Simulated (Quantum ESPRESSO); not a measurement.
# Infrared spectrum of SnSe₂ from first principles

SnSe₂, trigonal, space group P3̄m1 (No. 164), a = 3.806 Å and c = 5.857 Å. The modes were computed with LDA in Quantum ESPRESSO (a plane-wave cutoff of 1170 eV and 9 × 9 × 4 k-points), at the computed lattice constants. Each line is drawn with a width of 10 cm⁻¹, chosen for the plot; the lines are those of transverse modes, and the longitudinal ones of polar modes lie higher.

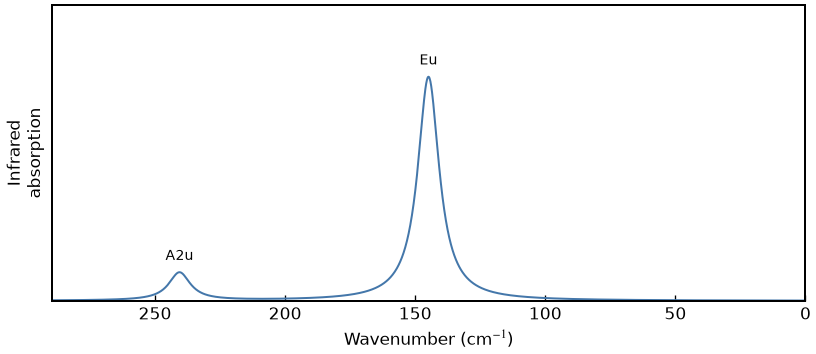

**At which wavenumber is the strongest infrared line?** 144.9 cm⁻¹.

**How many lines does the infrared spectrum show, counting those above 3 % of the strongest?** Two, although there are 6 optical modes at the zone centre.

| frequency (cm⁻¹) | modes | symmetry | infrared (strongest = 100) |
| --- | --- | --- | --- |
| 129.0 | 2 | Eg | 0 |
| 144.9 | 2 | Eu | 100 |
| 179.5 | 1 | A1g | 0 |
| 240.6 | 1 | A2u | 13 |

Measured cost of this study's runs, whether or not they are used above (LDA, SnSe2, 3 atoms, k-mesh 9×9×4, cutoff 86 Ry), on shared hosts:

| program | run | hardware | wall time |
| --- | --- | --- | --- |
| Quantum ESPRESSO's pw.x | SCF | 16 MPI ranks of Arm Neoverse V2 | 11 s |
| Quantum ESPRESSO's ph.x | phonons by linear response | 16 MPI ranks of Arm Neoverse V2 | 6.8 min |
| Quantum ESPRESSO's dynmat.x | zone-centre modes, IR and Raman | 1 thread of Arm Neoverse V2 | 0.47 s |

Each time is that of one step. Some steps read the files of earlier runs, which need not all be listed here.

[This study's Quantum ESPRESSO runs used version 7.5.]
